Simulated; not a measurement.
# Meshes and cutoff for the phonons of KCl (Sylvite, Fm-3m), part 2 of 3

Wanted: convergence of the phonons of KCl (Sylvite, Fm-3m) against cost.

DFT PBE, scalar-relativistic, plane waves, PAW.

So far, highest frequency on the path or at a solved wavevector (cm⁻¹): step 3 (response at finite wavevector) 196; step 4 (q mesh 2×2×2) 196. The relaxed cell has a = 6.382 Å (conventional setting).

**7. Side by side**

Times are for 4 threads of Arm Neoverse V1, shared host. Results by setting:

| no. | q mesh | k-mesh | mean frequency (cm⁻¹) | zero-point energy per atom (meV) | lowest frequency on the path (cm⁻¹) | time | memory (GiB) |
| --- | --- | --- | --- | --- | --- | --- | --- |
| 1 | 2×2×2 | 8×8×8 | 107 | 19.89 | 0 | 13 s | 0.61 |
| 2 | 3×3×3 | 9×9×9 | 106.9 | 19.89 | 0 | 46 s | 0.94 |
| 3 | 6×6×6 | 12×12×12 | 107 | 19.89 | 0 | 12 min | 2.8 |

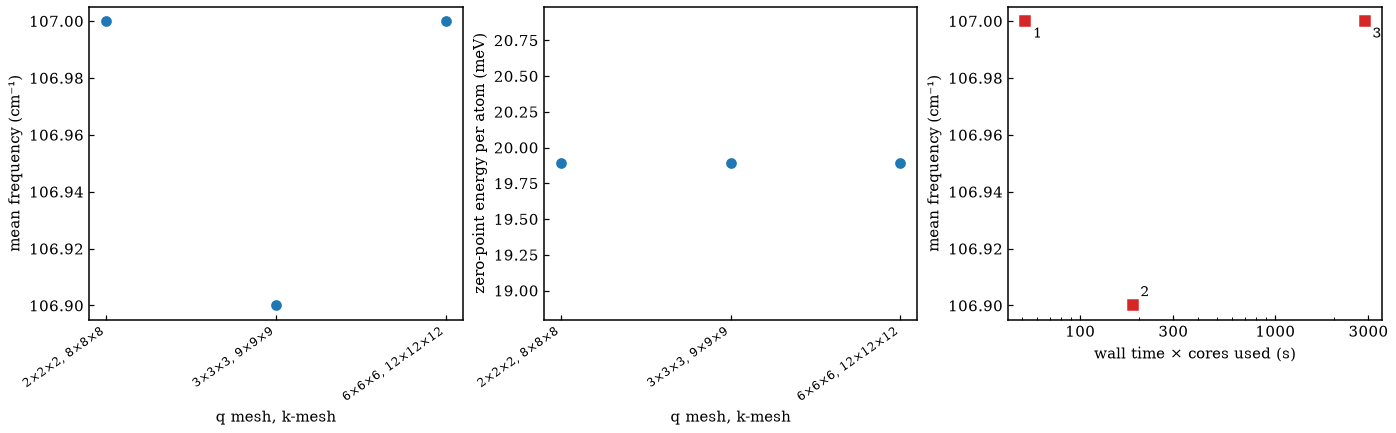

The series as plots; the last panel sets the first result against cost, with the runs numbered as in the table.

The phonon density of states has structure finer than the step of the table below, so its rows give means over 10 cm⁻¹, whole bins alone (the curve runs from 1 to 195 cm⁻¹). Peaks (cm⁻¹: height): 2×2×2, 8×8×8 81.0: 0.0627, 89.0: 0.0783, 101.0: 0.0911, 131.0: 0.140, 135.0: 0.132; 3×3×3, 9×9×9 83.0: 0.0609, 91.0: 0.0921, 103.0: 0.0979, 131.0: 0.142; 6×6×6, 12×12×12 83.0: 0.0614, 91.0: 0.0970, 103.0: 0.0947, 131.0: 0.137.

The runs together. Phonon density of states against wavenumber; means over each step; values in 1/cm⁻¹/cell:

| wavenumber (cm⁻¹) | 2×2×2, 8×8×8 | 3×3×3, 9×9×9 | 6×6×6, 12×12×12 |
| --- | --- | --- | --- |
| 10 | 3.0e-4 | 5.7e-4 | 4.2e-4 |
| 20 | 0.00148 | 0.00240 | 0.00192 |
| 30 | 0.00368 | 0.00525 | 0.00463 |
| 40 | 0.00752 | 0.00935 | 0.00904 |
| 50 | 0.0148 | 0.0158 | 0.0163 |
| 60 | 0.0338 | 0.0297 | 0.0315 |
| 70 | 0.0458 | 0.0406 | 0.0413 |
| 80 | 0.0517 | 0.0505 | 0.0504 |
| 90 | 0.0545 | 0.0587 | 0.0578 |
| 100 | 0.0553 | 0.0524 | 0.0471 |
| 110 | 0.0578 | 0.0592 | 0.0632 |
| 120 | 0.0735 | 0.0787 | 0.0833 |
| 130 | 0.115 | 0.119 | 0.112 |
| 140 | 0.0355 | 0.0284 | 0.0316 |
| 150 | 0.0163 | 0.0164 | 0.0166 |
| 160 | 0.0122 | 0.0122 | 0.0123 |
| 170 | 0.00944 | 0.00952 | 0.00944 |
| 180 | 0.00693 | 0.00704 | 0.00692 |
| 190 | 0.00383 | 0.00392 | 0.00387 |

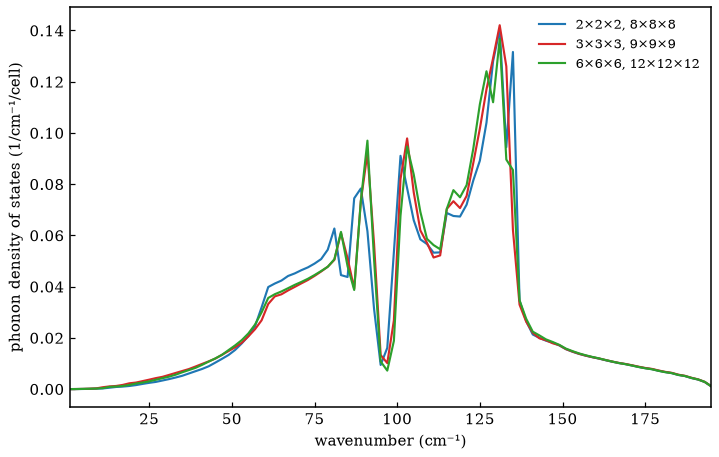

Phonon density of states, plotted against wavenumber.

The runs together, line C_V. C_V against temperature; values in J/mol-atom/K:

| temperature (K) | 2×2×2, 8×8×8 | 3×3×3, 9×9×9 | 6×6×6, 12×12×12 |
| --- | --- | --- | --- |
| 0 | 0 | 0 | 0 |
| 50 | 12.3 | 12.3 | 12.3 |
| 100 | 20.4 | 20.4 | 20.4 |
| 150 | 22.7 | 22.7 | 22.7 |
| 200 | 23.7 | 23.7 | 23.7 |
| 250 | 24.1 | 24.1 | 24.1 |
| 300 | 24.4 | 24.4 | 24.4 |
| 350 | 24.5 | 24.5 | 24.5 |
| 400 | 24.6 | 24.6 | 24.6 |
| 450 | 24.7 | 24.7 | 24.7 |
| 500 | 24.7 | 24.7 | 24.7 |
| 550 | 24.8 | 24.8 | 24.8 |
| 600 | 24.8 | 24.8 | 24.8 |
| 650 | 24.8 | 24.8 | 24.8 |
| 700 | 24.8 | 24.8 | 24.8 |
| 750 | 24.8 | 24.8 | 24.8 |
| 800 | 24.9 | 24.9 | 24.9 |
| 850 | 24.9 | 24.9 | 24.9 |
| 900 | 24.9 | 24.9 | 24.9 |
| 950 | 24.9 | 24.9 | 24.9 |
| 1000 | 24.9 | 24.9 | 24.9 |

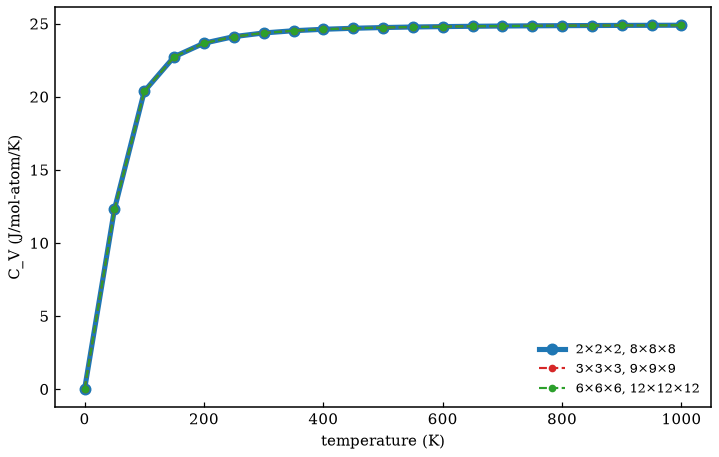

C_V, plotted against temperature.

**8. Another k mesh, k-mesh 2×2×2, q mesh 2×2×2**

The k mesh is changed to 2×2×2 on a small fixed q mesh, to find the coarsest that serves.

The input, input.yaml:

```yaml
crystal:
  lattice:
    - [0.0, 3.1908106043, 3.1908106043]
    - [3.1908106043, 0.0, 3.1908106043]
    - [3.1908106043, 3.1908106043, 0.0]
  atoms:
    - { symbol: K, position: [0.0, 0.0, 0.0] }
    - { symbol: Cl, position: [0.5, 0.5, 0.5] }
kpoints:
  mp_grid: { grid: [2, 2, 2] }
hamiltonian:
  xc: pbe
scf:
  occupations: { method: fixed }
output:
  eigenvalues: true
phonons:
  method: dfpt
  dielectric: true
  rigid_motions: translations
  qmesh: [2, 2, 2]
  temperatures: { t_max: 1000, t_step: 50 }
  qpath:
    path:
      - [[0.0, 0.0, 0.0], [0.5, 0.0, 0.5], [0.625, 0.25, 0.625]]
      - [[0.375, 0.375, 0.75], [0.0, 0.0, 0.0], [0.5, 0.5, 0.5], [0.5, 0.25, 0.75], [0.5, 0.0, 0.5]]
    npoints: 10
```

Run with:

```
dft run input.yaml --threads 4 --pin off --max-ram 7168MiB --backend cpu --events-out ev --progress --plain --runs-dir out
```

Numbers of over 12 decimals in the logs are rounded to 6 here.

Output:

```text
[...]
Crystal: 2 atoms, lattice volume = 64.973 Å³
Basis set: ecut = 420 eV, 1243 PW (Γ), exchange–correlation on 64×64×64 points (8 copies of the dense FFT grid, shifted against one another)
Bands: 12, of which v1, the nominal top of the filled ones, is band 8 counted from 1 (7 counted from 0)
Symmetry: 48 space group operations
k-points: 4 of 8 (irreducible under 8 space group operations)
[...]
SCF iter   1: F=—  HF=-2621.161931 eV  |F-HF|=—  |Δ(HF+E_count)|=         —  Δρ=1.34e-3  dr2=2.45e-3  ethr=1.77e-3  ⟨swp⟩=4.0  Hψ=255  notcnv=0  defer=2
[...]
SCF iter   7: F=-2621.161056 eV  HF=-2621.161056 eV  |F-HF|=6.68e-11  |Δ(HF+E_count)|=  4.01e-10  Δρ=3.70e-7  dr2=9.04e-11  ethr=1.00e-12  ⟨swp⟩=7.8  Hψ=261  notcnv=0
SCF 1 converged in 7 iterations: F = -2621.161056 eV  dr2 = 9.04e-11
[...]
DFPT response loops at Γ: preconditioner auto → none (the input reference at scf.mixing.eps_inf says where Resta's filter doesn't serve); β = 0.50; Broyden in place of MSR1
── the response to a field inside a basis, on 4×4×4 k-points: an SCF that follows is theirs, and a resumed run solves both again ──
Bands: 9, of which v1, the nominal top of the filled ones, is band 8 counted from 1 (7 counted from 0)
k-points: 10 of 64 (irreducible under 12 space group operations)
[...]
Eigensolver: Dense (10 Hₖ)
SCF iter   1: F=—  HF=-2621.226526 eV  |F-HF|=—  |Δ(HF+E_count)|=         —  Δρ=1.34e-3  dr2=2.52e-3  ethr=1.00e-1
[...]
SCF iter   5: F=-2621.225847 eV  HF=-2621.225847 eV  |F-HF|=4.02e-9  |Δ(HF+E_count)|=   3.23e-7  Δρ=2.55e-6  dr2=3.42e-9  ethr=1.33e-9
SCF 1 converged in 5 iterations: F = -2621.225847 eV  dr2 = 3.42e-9
[...]
WARN: field response: ε∞ stands inside a basis, on 4×4×4 points; the force constants stand on the 2×2×2 k-mesh, whose period is 10.40 times the interband length at k = (0.0000, 0.0000, 0.0000), direct gap 5.014 eV, under 14: take them and everything formed from them as unconverged, and compare with a denser kpoints.mp_grid
[...]
SCF converged after 7 iterations
Free energy (F): -2621.161056 eV
[...]
Internal energy: -2621.161056 eV  (E = F + TS)
E sigma→0 (E₀):  -2621.161056 eV
Fermi energy:    0.643757 eV
[...]
--- Band table (eV) ---
  k-point 0: bands = [... 4 lower, -10.1931, 0.6438, 0.6438, 0.6438, 5.6574, 8.9279, 8.9279, 8.9279]
  k-point 1: bands = [... 4 lower, -9.9583, -0.3472, 0.3475, 0.3475, 8.0703, 9.0463, 10.9387, 10.9387]
  k-point 2: bands = [... 4 lower, -10.2400, 0.0094, 0.4272, 0.4272, 7.1580, 8.7453, 10.4486, 10.6794]
  k-point 3: bands = [... 4 lower, -10.2400, 0.0094, 0.4272, 0.4272, 7.1580, 8.7453, 10.4486, 10.6794]
--- Phonons (Γ-DFPT): 2 representative perturbations + reference, on 4 of 8 k-points (Σ response iterations 6) ---
  k mesh reduced under 8 symmetry operations, with k and −k counted as one. Each operation leaves every solved perturbation unchanged. A smaller set is not considered because the run solves the response to a homogeneous field
  ASR residual: 6.251e-4 → 0.000e0 eV/Å²; symmetrization residual: 2.936e-6 eV/Å²
  ASR residual per site (eV/Å²): 1.49e-4 6.25e-4
  Γ frequencies (cm⁻¹): 0.00 0.00 0.00 118.73 118.73 118.73
  ε∞ (high-frequency dielectric tensor):
        2.281415     0.000000    -0.000000
        0.000000     2.281415     0.000000
       -0.000000     0.000000     2.281415
  ε⁰ (static dielectric tensor: ions relaxed, cell fixed):
        5.964481     0.000000     0.000000
        0.000000     5.964481     0.000000
        0.000000     0.000000     5.964481
  ε⁰ − ε∞ (ionic part):
        3.683066     0.000000     0.000000
        0.000000     3.683066     0.000000
        0.000000     0.000000     3.683066
  softest optical mode at Γ: 118.73 cm⁻¹; the repairs (sum rule, projections) moved no ω² at Γ by more than (2.22 cm⁻¹)²
  Born effective charges Z* (e; rows j = field, columns β = displacement):
    site 0:
         1.12900   -0.00000    0.00000
         0.00000    1.12900    0.00000
        -0.00000   -0.00000    1.12900
    site 1:
        -1.12900    0.00000   -0.00000
        -0.00000   -1.12900   -0.00000
         0.00000    0.00000   -1.12900
  Z* charge neutrality: 1.810e-4 e pre-enforcement
  solved inside a basis spanned on kpoints, on 4×4×4 k-points, its susceptibility summed on 8×8×8: ε∞ is read to err by 3.9e-3, Z* by 4.5e-2 e (field_mesh: kpoints solves on kpoints); Z* is corrected for what the basis lacks
  optical modes at Γ without the LO–TO term, one row a degenerate level:
      ω (cm⁻¹)  modes    IR ((D/Å)²/amu)
        118.73      3             4.7450
  optical modes at Γ + LO–TO along q̂ = [1.0000, 0.0000, 0.0000]:
      ω (cm⁻¹)  modes    IR ((D/Å)²/amu)
        118.73      2             3.1633
        191.98      1             1.5817
  optical modes at Γ + LO–TO along q̂ = [0.0000, 1.0000, 0.0000]:
      ω (cm⁻¹)  modes    IR ((D/Å)²/amu)
        118.73      2             3.1633
        191.98      1             1.5817
  optical modes at Γ + LO–TO along q̂ = [0.0000, 0.0000, 1.0000]:
      ω (cm⁻¹)  modes    IR ((D/Å)²/amu)
        118.73      2             3.1633
        191.98      1             1.5817
--- Phonons (arbitrary-q DFPT): 3 irreducible q on the 2×2×2 mesh ---
[...]
interpolated dispersion: 63 rows × 6 modes
[...]
```

The job ended after 6.2 s (4 threads of Arm Neoverse V1, shared host; peak memory 0.41 GiB; 21 s of CPU time).

The run finished; it serves as a test, and its numbers are not taken as the result.

**9. Another k mesh, k-mesh 4×4×4, q mesh 2×2×2**

The k mesh is changed to 4×4×4 on a small fixed q mesh, to find the coarsest that serves.

Edit input.yaml of step 8 so:

```diff
@@ -9,3 +9,3 @@
 kpoints:
-  mp_grid: { grid: [2, 2, 2] }
+  mp_grid: { grid: [4, 4, 4] }
 hamiltonian:
```

Output:

```text
[...]
Crystal: 2 atoms, lattice volume = 64.973 Å³
Basis set: ecut = 420 eV, 1243 PW (Γ), exchange–correlation on 64×64×64 points (8 copies of the dense FFT grid, shifted against one another)
Bands: 12, of which v1, the nominal top of the filled ones, is band 8 counted from 1 (7 counted from 0)
Symmetry: 48 space group operations
k-points: 13 of 64 (irreducible under 8 space group operations, time reversal used)
[...]
SCF iter   1: F=—  HF=-2621.226207 eV  |F-HF|=—  |Δ(HF+E_count)|=         —  Δρ=2.64e-4  dr2=3.46e-5  ethr=1.77e-3  ⟨swp⟩=4.6  Hψ=853  notcnv=0  defer=20
[...]
SCF iter   7: F=-2621.225939 eV  HF=-2621.225939 eV  |F-HF|=1.82e-12  |Δ(HF+E_count)|=  2.31e-10  Δρ=4.81e-8  dr2=2.24e-12  ethr=1.00e-12  ⟨swp⟩=7.6  Hψ=963  notcnv=0
SCF 1 converged in 7 iterations: F = -2621.225939 eV  dr2 = 2.24e-12
[...]
Bands: 9, of which v1, the nominal top of the filled ones, is band 8 counted from 1 (7 counted from 0)
k-points: 10 of 64 (irreducible under 12 space group operations)
[...]
Eigensolver: Dense (10 Hₖ)
SCF iter   1: F=—  HF=-2621.225122 eV  |F-HF|=—  |Δ(HF+E_count)|=         —  Δρ=3.01e-5  dr2=1.70e-7  ethr=1.00e-1
[...]
SCF iter   2: F=-2621.225123 eV  HF=-2621.225122 eV  |F-HF|=1.76e-7  |Δ(HF+E_count)|=   4.91e-7  Δρ=1.59e-5  dr2=2.90e-8  ethr=1.06e-9
SCF 1 converged in 2 iterations: F = -2621.225123 eV  dr2 = 2.90e-8
[...]
SCF converged after 7 iterations
Free energy (F): -2621.225939 eV
[...]
Internal energy: -2621.225939 eV  (E = F + TS)
E sigma→0 (E₀):  -2621.225939 eV
Fermi energy:    0.581474 eV
[...]
--- Band table (eV; the first three rows and the last of 13) ---
  k-point 0: bands = [... 4 lower, -10.1754, 0.5815, 0.5815, 0.5815, 5.6284, 8.9181, 8.9181, 8.9181]
  k-point 1: bands = [... 4 lower, -10.0605, 0.0352, 0.4300, 0.4300, 6.8473, 8.6836, 9.6316, 9.6316]
  k-point 2: bands = [... 4 lower, -9.9568, -0.4006, 0.2881, 0.2881, 8.0390, 9.0135, 10.9384, 10.9384]
  k-point 12: bands = [... 4 lower, -10.0945, 0.1318, 0.1318, 0.1330, 8.5445, 8.5445, 9.8281, 10.2459]
[...]
ASR residual: 4.176e-5 → 0.000e0 eV/Å²; symmetrization residual: 2.274e-6 eV/Å²
  ASR residual per site (eV/Å²): 6.70e-6 4.18e-5
  Γ frequencies (cm⁻¹): 0.00 0.00 0.00 125.37 125.37 125.37
  ε∞ (high-frequency dielectric tensor):
        2.281445     0.000000     0.000000
        0.000000     2.281445     0.000000
        0.000000     0.000000     2.281445
  ε⁰ (static dielectric tensor: ions relaxed, cell fixed):
        5.585519    -0.000000     0.000000
       -0.000000     5.585519    -0.000000
        0.000000    -0.000000     5.585519
  ε⁰ − ε∞ (ionic part):
        3.304074    -0.000000     0.000000
       -0.000000     3.304074    -0.000000
        0.000000    -0.000000     3.304074
[...]
Born effective charges Z* (e; rows j = field, columns β = displacement):
    site 0:
         1.12909   -0.00000    0.00000
        -0.00000    1.12909    0.00000
         0.00000   -0.00000    1.12909
    site 1:
        -1.12909    0.00000   -0.00000
         0.00000   -1.12909   -0.00000
        -0.00000    0.00000   -1.12909
  Z* charge neutrality: 1.363e-4 e pre-enforcement
[...]
optical modes at Γ without the LO–TO term, one row a degenerate level:
      ω (cm⁻¹)  modes    IR ((D/Å)²/amu)
        125.37      3             4.7457
  optical modes at Γ + LO–TO along q̂ = [1.0000, 0.0000, 0.0000]:
      ω (cm⁻¹)  modes    IR ((D/Å)²/amu)
        125.37      2             3.1638
        196.16      1             1.5819
  optical modes at Γ + LO–TO along q̂ = [0.0000, 1.0000, 0.0000]:
      ω (cm⁻¹)  modes    IR ((D/Å)²/amu)
        125.37      2             3.1638
        196.16      1             1.5819
  optical modes at Γ + LO–TO along q̂ = [0.0000, 0.0000, 1.0000]:
      ω (cm⁻¹)  modes    IR ((D/Å)²/amu)
        125.37      2             3.1638
        196.16      1             1.5819
--- Phonons (arbitrary-q DFPT): 3 irreducible q on the 2×2×2 mesh ---
[...]
interpolated dispersion: 63 rows × 6 modes
[...]
```

It took 7.2 s on 4 threads; peak memory 0.46 GiB.

The run finished; it serves as a test, and its numbers are not taken as the result.

**10. Another k mesh, k-mesh 6×6×6, q mesh 2×2×2**

The k mesh is changed to 6×6×6 on a small fixed q mesh, to find the coarsest that serves.

Edit input.yaml of step 9 so:

```diff
@@ -9,3 +9,3 @@
 kpoints:
-  mp_grid: { grid: [4, 4, 4] }
+  mp_grid: { grid: [6, 6, 6] }
 hamiltonian:
```

Output:

```text
[...]
Crystal: 2 atoms, lattice volume = 64.973 Å³
Basis set: ecut = 420 eV, 1243 PW (Γ), exchange–correlation on 64×64×64 points (8 copies of the dense FFT grid, shifted against one another)
Bands: 12, of which v1, the nominal top of the filled ones, is band 8 counted from 1 (7 counted from 0)
Symmetry: 48 space group operations
k-points: 30 of 216 (irreducible under 8 space group operations, time reversal used)
[...]
optical modes at Γ + LO–TO along q̂ = [0.0000, 1.0000, 0.0000]:
      ω (cm⁻¹)  modes    IR ((D/Å)²/amu)
        125.39      2             3.1669
        196.23      1             1.5835
  optical modes at Γ + LO–TO along q̂ = [0.0000, 0.0000, 1.0000]:
      ω (cm⁻¹)  modes    IR ((D/Å)²/amu)
        125.39      2             3.1669
        196.23      1             1.5835
--- Phonons (arbitrary-q DFPT): 3 irreducible q on the 2×2×2 mesh ---
[...]
interpolated dispersion: 63 rows × 6 modes
[...]
[key lines of the parts left out:]
SCF converged after 6 iterations
Free energy (F): -2621.226108 eV
Fermi energy:    0.581129 eV
```

Wall time 8.4 s (4 threads); peak memory 0.54 GiB; 31 s of CPU time.

Frequencies (cm⁻¹) solved at each irreducible wavevector; negative means imaginary. Frequencies by wavevector, by row:

| q in reciprocal lattice units | star | mode 1 | mode 2 | mode 3 | mode 4 | mode 5 | mode 6 |
| --- | --- | --- | --- | --- | --- | --- | --- |
| 0 0 0 | 1 | 0 | 0 | 0 | 125.4 | 125.4 | 125.4 |
| 0 0 -0.5 | 4 | 91.6 | 91.6 | 99.9 | 99.9 | 143.2 | 146.3 |
| 0 -0.5 -0.5 | 3 | 59.6 | 59.6 | 107 | 129.6 | 129.6 | 136 |

The highest optical mode at the zone centre (no LO-TO term) is 125.4 cm⁻¹, +0.0 cm⁻¹ against the base run.

**11. Another k mesh, q mesh 2×2×2**

The k mesh is changed to 8×8×8 on a small fixed q mesh, to find the coarsest that serves.

Edit input.yaml of step 10 so:

```diff
@@ -9,3 +9,3 @@
 kpoints:
-  mp_grid: { grid: [6, 6, 6] }
+  mp_grid: { grid: [8, 8, 8] }
 hamiltonian:
```

Output:

```text
[...]
Crystal: 2 atoms, lattice volume = 64.973 Å³
Basis set: ecut = 420 eV, 1243 PW (Γ), exchange–correlation on 64×64×64 points (8 copies of the dense FFT grid, shifted against one another)
Bands: 12, of which v1, the nominal top of the filled ones, is band 8 counted from 1 (7 counted from 0)
Symmetry: 48 space group operations
k-points: 59 of 512 (irreducible under 8 space group operations, time reversal used)
[...]
optical modes at Γ + LO–TO along q̂ = [0.0000, 1.0000, 0.0000]:
      ω (cm⁻¹)  modes    IR ((D/Å)²/amu)
        125.39      2             3.1669
        196.23      1             1.5835
  optical modes at Γ + LO–TO along q̂ = [0.0000, 0.0000, 1.0000]:
      ω (cm⁻¹)  modes    IR ((D/Å)²/amu)
        125.39      2             3.1669
        196.23      1             1.5835
--- Phonons (arbitrary-q DFPT): 3 irreducible q on the 2×2×2 mesh ---
[...]
interpolated dispersion: 63 rows × 6 modes
[...]
[key lines of the parts left out:]
SCF converged after 6 iterations
Free energy (F): -2621.226109 eV
Fermi energy:    0.581132 eV
```

Wall time 15 s (4 threads); peak memory 0.6 GiB.

The highest optical mode at the zone centre (no LO-TO term) is 125.4 cm⁻¹, +0.0 cm⁻¹ against the base run.

**12. Another k mesh, k-mesh 12×12×12, q mesh 2×2×2**

The k mesh is changed to 12×12×12 on a small fixed q mesh, to find the coarsest that serves.

Edit input.yaml of step 11 so:

```diff
@@ -9,3 +9,3 @@
 kpoints:
-  mp_grid: { grid: [8, 8, 8] }
+  mp_grid: { grid: [12, 12, 12] }
 hamiltonian:
```

Output:

```text
[...]
Crystal: 2 atoms, lattice volume = 64.973 Å³
Basis set: ecut = 420 eV, 1243 PW (Γ), exchange–correlation on 64×64×64 points (8 copies of the dense FFT grid, shifted against one another)
Bands: 12, of which v1, the nominal top of the filled ones, is band 8 counted from 1 (7 counted from 0)
Symmetry: 48 space group operations
k-points: 163 of 1728 (irreducible under 8 space group operations, time reversal used)
[...]
optical modes at Γ + LO–TO along q̂ = [0.0000, 1.0000, 0.0000]:
      ω (cm⁻¹)  modes    IR ((D/Å)²/amu)
        125.39      2             3.1669
        196.23      1             1.5835
  optical modes at Γ + LO–TO along q̂ = [0.0000, 0.0000, 1.0000]:
      ω (cm⁻¹)  modes    IR ((D/Å)²/amu)
        125.39      2             3.1669
        196.23      1             1.5835
--- Phonons (arbitrary-q DFPT): 3 irreducible q on the 2×2×2 mesh ---
[...]
interpolated dispersion: 63 rows × 6 modes
[...]
[key lines of the parts left out:]
SCF converged after 6 iterations
Free energy (F): -2621.226109 eV
Fermi energy:    0.581124 eV
```

Run time: 41 s. Hardware: 4 threads; peak memory 1.1 GiB.

The highest optical mode at the zone centre (no LO-TO term) is 125.4 cm⁻¹, +0.0 cm⁻¹ against the base run.

(Part 2 of 3 ends here.)

[Logs are printed without paths, hosts, clocks, repeated set-up lines and the standing remarks that a program may print on its own settings, such as how far it seeks lower states.]

[Hosts, paths, dates, database ids (printed as entryN), source tags and the programs' standing remarks are cut or masked in the printed files.]
